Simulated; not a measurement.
**Single-point calculation of C$_{21}$O (part 1 of 2)**

The run: single-point calculation of C$_{21}$O (slab, 22 atoms in the cell). Method and program: DFT PBE, scalar-relativistic, plane waves, PAW, no spin polarisation.

The structure derives from a Materials Project entry. It belongs to a series of runs on one base structure; here: CO at a top C site. Figures and captions count atoms from 1; the log counts them from 0 in places.

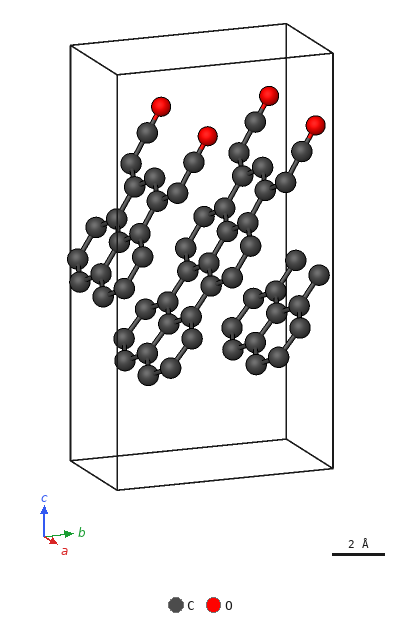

The structure as given in the input (ball-and-stick view of the 1 × 2 repeat of the cell, with the vacuum cut short, seen slightly off an axis). Near neighbours in the crystal (not all of them lie inside the picture): C has 2 C at 1.38 to 1.42 Å; C has 3 C at 1.36 to 1.44 Å; C has 1 C at 1.36 Å and 1 O at 1.15 Å; O has 1 C at 1.15 Å.

**Input**
```yaml
crystal:
  lattice:
    - [4.91312976, 0.0, 0.0]
    - [0.0, 4.53196724, 0.0]
    - [0.0, 0.0, 27.8545738935]
  atoms:
    - { symbol: C, position: [0.25, 0.39706956, 0.3231067197] }
    - { symbol: C, position: [0.75, 0.39706956, 0.3231067197] }
    - { symbol: C, position: [0.0, 0.49645133, 0.3427664786] }
    - { symbol: C, position: [0.5, 0.49645133, 0.3427664786] }
    - { symbol: C, position: [0.0, 0.69490985, 0.3821361651] }
    - { symbol: C, position: [0.5, 0.69490985, 0.3821361651] }
    - { symbol: C, position: [0.25, 0.79429163, 0.4017959149] }
    - { symbol: C, position: [0.75, 0.79429163, 0.4017959149] }
    - { symbol: C, position: [0.2501771302, 0.9790726021, 0.4433928226] }
    - { symbol: C, position: [0.7498228698, 0.9790726021, 0.4433928226] }
    - { symbol: C, position: [0.0, 0.0671136893, 0.464588656] }
    - { symbol: C, position: [0.5, 0.0669863362, 0.4644705506] }
    - { symbol: C, position: [0.0, 0.2372855057, 0.5077131127] }
    - { symbol: C, position: [0.5, 0.2376704064, 0.5075930394] }
    - { symbol: C, position: [0.2507970556, 0.3199372611, 0.5293368276] }
    - { symbol: C, position: [0.7492029444, 0.3199372611, 0.5293368276] }
    - { symbol: C, position: [0.2572080501, 0.4836441646, 0.5735069783] }
    - { symbol: C, position: [0.7427919499, 0.4836441646, 0.5735069783] }
    - { symbol: C, position: [0.0, 0.5611012407, 0.5948296151] }
    - { symbol: C, position: [0.5, 0.5636744945, 0.5950892794] }
    - { symbol: C, position: [0.0, 0.7119019691, 0.6370936813] }
    - { symbol: O, position: [0.0, 0.8398666593, 0.6728943605] }
basis:
  ecutwfc: 600.0
  fft_grid_basis: typed
kpoints:
  mp_grid: { grid: [12, 13, 1] }
hamiltonian:
  xc: pbe
  pseudopotentials: { kind: paw }
scf:
  occupations: { method: gaussian, width: 0.1 }
output:
  forces: true
  eigenvalues: true
  band_densities:
    - { e_range: [-2.0, -1.0] }
    - { e_range: [-1.0, -0.5] }
    - { e_range: [-0.5, -0.25] }
    - { e_range: [-0.25, 0.0] }
    - { e_range: [0.0, 0.25] }
    - { e_range: [0.25, 0.5] }
    - { e_range: [0.5, 1.0] }
    - { e_range: [1.0, 1.5] }
  band_residual_tolerance: 1.0e-05
  write_potential: true
  elf: true
  write_density: true
  volumetric_format: npy
efield:
  axis: 3
  dipole_correction: true
  ramp_width: 0.04
checkpoint:
  read: start.run
  write: ck
  compress: false
  write_wavefunctions: false
  write_every: 100000
```

Run as:
```bash
dft run input.yaml --threads 2 --pin off --max-ram 4423MiB --backend cpu --events-out ev --progress --plain --runs-dir out
```

**Log**
```
Engine: dft, x86_64-unknown-linux-gnu
Pseudopotentials: kind: paw
Pseudopotential: C, paw, valence charge 4, recommended cutoff 420 eV (normal), C.paw
Pseudopotential: O, paw, valence charge 6, recommended cutoff 420 eV (normal), O.paw
Functional definition: PBE
  parameter kappa = 0.804
  parameter beta = 0.06672455060314922
  exchange = pbe_x(kappa = kappa, mu = beta*pi^2/3)
  correlation = pbe_c(beta = beta)
Crystal: 22 atoms, lattice volume = 620.214 Å³
Basis set: ecut = 600 eV, 20699 PW (Γ), exchange–correlation on 80×80×450 points (8 copies of the dense FFT grid, shifted against one another)
Bands: 67, of which v1, the nominal top of the filled ones, is band 45 counted from 1 (44 counted from 0)
Symmetry: 2 space group operations
Space group: Pm (ITA 6), of the structure as read, at distance tolerance 8.5e-5 Å
k-points: 49 of 156 (time reversal used)
Non-local potential: C, projectors of the file, l = 0: 2, l = 1: 2, l = 2: 1
Non-local potential: O, projectors of the file, l = 0: 2, l = 1: 2, l = 2: 1
PAW form: soft (Blöchl's): semilocal exchange-correlation on the pseudo side does not see the compensation charge
PAW one-centre angular grid: C, 110 points (default); XC on 64 Gauss nodes
PAW one-centre angular grid: O, 110 points (default); XC on 64 Gauss nodes
Initial density: read from a saved state, or passed on in memory by an earlier SCF of this step, an earlier step, the calling program or the single point that the run made first
Stability of the state it starts from, as read at its close in the unpolarized treatment: not read negative (Ritz values of 1 − χ₀K, real part plus size of imaginary part, from 1.0 to 1.1, by its mixing steps under the symmetry group of the SCF that read it)
Initial wavefunctions: pseudopotential atomic-orbital guess
Functional: x = pbe(κ = 0.804, μ = 0.2195149727645171), c = pbe(β = 0.06672455060314922)
iter 1 solved again at ethr=1.58e-5 eV; its pass at ethr=3.10e-3 eV (dr2=1.42e-2 eV) is discarded
SCF iter   1: F=—  HF=-5825.423524 eV  |F-HF|=—  |Δ(HF+E_count)|=         —  Δρ=3.72e-4  dr2=8.82e-3  ethr=1.58e-5  p=0.090 e·Å  D=2.62e-2 V/Å  ΔV_dip=-0.73 eV  dr2_dipole=2.88e-3  V_vac-E_F(+/−)=5.51/6.24 eV  ⟨swp⟩=8.6  Hψ=31128  notcnv=0  defer=44
efield: sawtooth ramp at fractional position 0.9800 (handed on by an earlier solve), width 0.0400; the density the first Hamiltonian is built on has a dipole p = 0.090 e·Å; the dipole correction subtracts the counter field D = 2.62e-2 V/Å, which shifts the + side's vacuum level by -0.73 eV against the − side's; the planar-averaged density in the ramp window peaks in size at 8.6e-8 e/Å³
preconditioner: auto → LDOS  [metal: Δε(μ)=0.006 eV  Ē_g=13.634 eV  σ=0.100 eV  W_gap=0.03  n_scr=88 (ndim 8)  ℏωp=14.0 eV  f_vac=0.600  D(μ)=16.59/eV (n_scr^D=122)  β→1.0]
SCF iter   2: F=—  HF=-5825.423190 eV  |F-HF|=—  |Δ(HF+E_count)|=   3.33e-4  Δρ=5.55e-4  dr2=1.09e-2  ethr=9.80e-6  p=0.091 e·Å  D=2.64e-2 V/Å  ΔV_dip=-0.74 eV  dr2_dipole=3.95e-3  V_vac-E_F(+/−)=5.50/6.24 eV  ⟨swp⟩=1.3  Hψ=3698  notcnv=0  defer=73
SCF iter   3: F=—  HF=-5825.423132 eV  |F-HF|=—  |Δ(HF+E_count)|=   5.87e-5  Δρ=2.87e-4  dr2=1.56e-3  ethr=9.80e-6  p=0.091 e·Å  D=2.64e-2 V/Å  ΔV_dip=-0.74 eV  dr2_dipole=3.87e-4  V_vac-E_F(+/−)=5.50/6.24 eV  ⟨swp⟩=1.1  Hψ=2847  notcnv=0  defer=80
SCF iter   4: F=—  HF=-5825.423119 eV  |F-HF|=—  |Δ(HF+E_count)|=   1.23e-5  Δρ=2.33e-4  dr2=7.76e-4  ethr=1.73e-6  p=0.091 e·Å  D=2.64e-2 V/Å  ΔV_dip=-0.74 eV  dr2_dipole=1.75e-4  V_vac-E_F(+/−)=5.50/6.24 eV  ⟨swp⟩=2.3  Hψ=3819  notcnv=0  defer=80
SCF iter   5: F=—  HF=-5825.423078 eV  |F-HF|=—  |Δ(HF+E_count)|=   4.16e-5  Δρ=7.21e-5  dr2=5.02e-5  ethr=8.62e-7  p=0.091 e·Å  D=2.65e-2 V/Å  ΔV_dip=-0.74 eV  dr2_dipole=1.77e-6  V_vac-E_F(+/−)=5.50/6.24 eV  ⟨swp⟩=1.7  Hψ=3317  notcnv=0  defer=80
SCF iter   6: F=—  HF=-5825.422785 eV  |F-HF|=—  |Δ(HF+E_count)|=   2.92e-4  Δρ=4.32e-5  dr2=2.19e-5  ethr=5.58e-8  p=0.091 e·Å  D=2.65e-2 V/Å  ΔV_dip=-0.74 eV  dr2_dipole=3.77e-6  V_vac-E_F(+/−)=5.50/6.24 eV  ⟨swp⟩=2.1  Hψ=4286  notcnv=0  defer=80
SCF iter   7: F=—  HF=-5825.422784 eV  |F-HF|=—  |Δ(HF+E_count)|=   1.06e-6  Δρ=2.57e-5  dr2=6.32e-6  ethr=2.43e-8  p=0.091 e·Å  D=2.65e-2 V/Å  ΔV_dip=-0.74 eV  dr2_dipole=1.41e-6  V_vac-E_F(+/−)=5.50/6.24 eV  ⟨swp⟩=2.1  Hψ=4366  notcnv=0  defer=80
SCF iter   8: F=—  HF=-5825.422785 eV  |F-HF|=—  |Δ(HF+E_count)|=   1.01e-6  Δρ=1.30e-5  dr2=1.73e-6  ethr=7.02e-9  p=0.091 e·Å  D=2.65e-2 V/Å  ΔV_dip=-0.74 eV  dr2_dipole=4.57e-7  V_vac-E_F(+/−)=5.50/6.24 eV  ⟨swp⟩=2.6  Hψ=4174  notcnv=0  defer=80
SCF iter   9: F=—  HF=-5825.422786 eV  |F-HF|=—  |Δ(HF+E_count)|=   7.11e-7  Δρ=5.89e-6  dr2=2.59e-7  ethr=1.92e-9  p=0.091 e·Å  D=2.65e-2 V/Å  ΔV_dip=-0.74 eV  dr2_dipole=3.61e-8  V_vac-E_F(+/−)=5.50/6.24 eV  ⟨swp⟩=2.7  Hψ=5132  notcnv=0  defer=80
SCF iter  10: F=-5825.422786 eV  HF=-5825.422786 eV  |F-HF|=7.58e-8  |Δ(HF+E_count)|=   2.01e-7  Δρ=2.28e-6  dr2=2.84e-8  ethr=1.11e-10  p=0.091 e·Å  D=2.65e-2 V/Å  ΔV_dip=-0.74 eV  dr2_dipole=4.81e-10  V_vac-E_F(+/−)=5.50/6.24 eV  ⟨swp⟩=38.0  Hψ=36546  notcnv=0
SCF 1 converged in 10 iterations: F = -5825.422786 eV  dr2 = 2.84e-8
  greatest PAW one-centre occupation: 0.889 electrons in one spin orbital (limit 2), on the O atom at site 21 (counted from 0), in its partial waves of l = 0
```

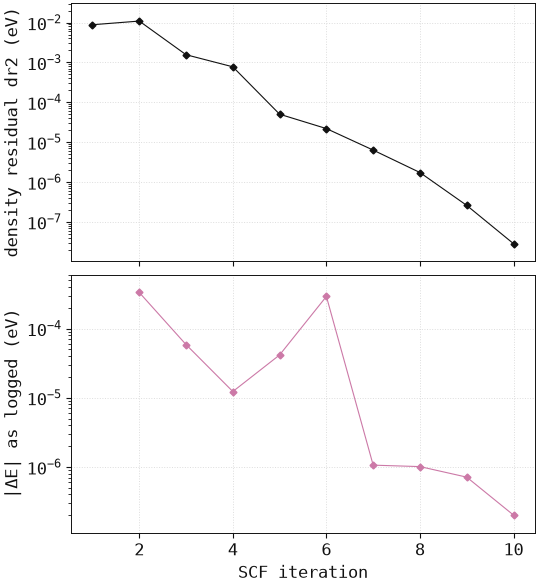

Convergence of the self-consistent field: density residual dr2 and size of the energy change against the SCF iteration. The residual falls almost steadily, with no more than small rises.

```
WARN: The output density's exchange-correlation potential varies sharply where the density is thin. Do not read a vacuum level from v_tot or v_xc, or from such a field of the output density. On a cell that repeats whose density bears no net charge and no dipole along the vacuum's axis use v_es (v_loc + v_h of the components); under efield.dipole_correction with no amplitude use v_es + v_field, which holds any external_charges[].barrier, or the levels of the report's work_function block, which leave it out; under a non-zero efield.amplitude the vacuum is tilted and has no level; on a cell that repeats and bears such a dipole with no correction it is tilted too, and efield.dipole_correction with no amplitude gives each side of its ramp a level where efield: is served; in a cell that repeats whose density bears a net charge (total_charge, or a fill off its count) it is curved and has none; of a slab under crystal.periodic whose density bears no net charge use v_es, which has a level on each side, short of where the two are joined; of another it falls or rises all the way out and has none; of a slab beside external_charges read slab_vacuum_level instead, which it has where they leave it neutral. The grid or the basis barely resolves most such structure, and the values can differ between equally converged runs; as a rule a tighter scf.convergence.dr2_threshold does not remove it. Where the density itself ripples (under the LDA too) a higher basis.ecutwfc lessens it. The files hold the spikes' plane waves up to the density's cutoff. Files: v_tot_of_output_density and the like, and their columns of v_z.tsv (output.write_potential); v_xc_of_output_density and the like, and their columns of v_comp_z.tsv (output.write_potential_components). Measured: with its Gaussian average of σ = 0.25 Å subtracted twice, the exchange-correlation potential is over 0.1 eV at 687 of the grid points where the equally averaged density (valence and model cores) is under 1e-3 e/Å³, and 0.517 eV at the most among them, at an averaged density of 9.9e-4 e/Å³. The input density's (outcome.potential() and, of a run that writes arrays, v_tot and v_xc) is over 0.1 eV, so measured, at 970 points of its own thin density, 0.517 eV at the most. See output.write_potential in the manual, Limitations
SCF converged after 10 iterations
Free energy (F): -5825.422786 eV
Harris-Foulkes:  -5825.422786 eV  (|F-HF|=7.58e-8)
Internal energy: -5825.340859 eV  (E = F + TS)
E sigma→0 (E₀):  -5825.381822 eV
Entropy (-TS):   -0.081928 eV (-3.724 meV/atom)
Fermi energy:    -1.961817 eV
Dipole field:    D = 0.026493 V/Å  (p = 0.090804 e·Å, saw-weighted, corrected)
Work function:   Φ+ = 5.4985 eV   Φ− = 6.2365 eV
Levels:          The Fermi level and band energies are counted from a zero that moves with the ramp; work functions are not
--- Per-component energies (eV) ---
  E_band       = -950.066325
  E_kinetic    = 2061.257401
  E_local      = -65549.276513  (includes V_loc(G=0)·N_el)
  E_nonlocal   = 626.149582
  E_hartree    = 31707.705512
  E_xc         = -1072.041406
  E_vxc        = -1328.662482  (∫ρ·V_xc dr)
  E_paw        = -2242.580133  (= ΣΔE_a)
  E_vpaw       = -176.358528  (= ΣTr[D̂ρ^β])
  E_aug_tail   = 0.000631  (compensation charges beyond the density's cutoff)
  E_efield     = 0.001203  (sawtooth field / dipole correction)
  E_vefield    = 1.410974  (∫n·V_field dr)
  E_ewald      = 28643.442866
  E_smearing   = -0.081928  (= −TS)
  E_closure    = 0.000000  (closes the sum)
  Σ components = -5825.422786   (vs F -5825.422786, Δ=0.00e0)
```

Cost: the run behind this (22 atoms in its input) needed 4.7 min of wall time on 2 threads of Intel Xeon Platinum 8375C (Ice Lake), with a peak memory of 2.8 GiB. The host was shared, so the time is rough. The program was a development build.
